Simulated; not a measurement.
# Relaxation around Lu on the Ga site in GaN

Lu on the Ga site in GaN, a crystal with space group P6₃mc: charge state −1, in a supercell of 72 atoms whose total spin moment was set to 1 μB. The atoms were relaxed with r²SCAN.

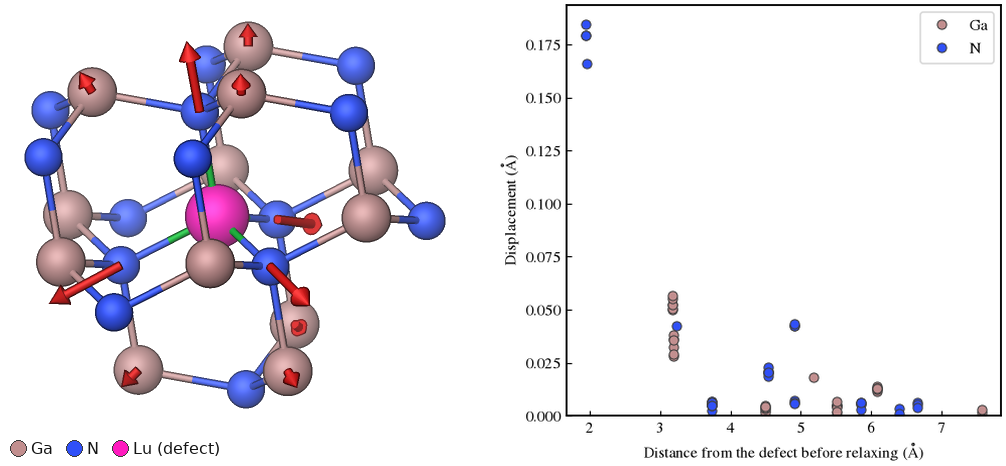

Left: the surroundings of the defect before relaxing, with arrows 8 times as long as the displacements. Right: how far each other atom moves.

The nearest neighbours of the Lu atom are four N. Their distance from it grows from 1.95 to 2.12 Å on average. The largest displacement of another atom is 0.18 Å; beyond 4.8 Å, half the shortest distance between a defect and its periodic image, no atom moves by more than 0.05 Å.

Run time: 9.8 min on 4 threads of Arm Neoverse V1, shared host (relaxation of atoms, r2SCAN, spin-polarised, LuGa35N36, 72 atoms, charge -1, k-mesh 1×1×1, cutoff 500 eV).
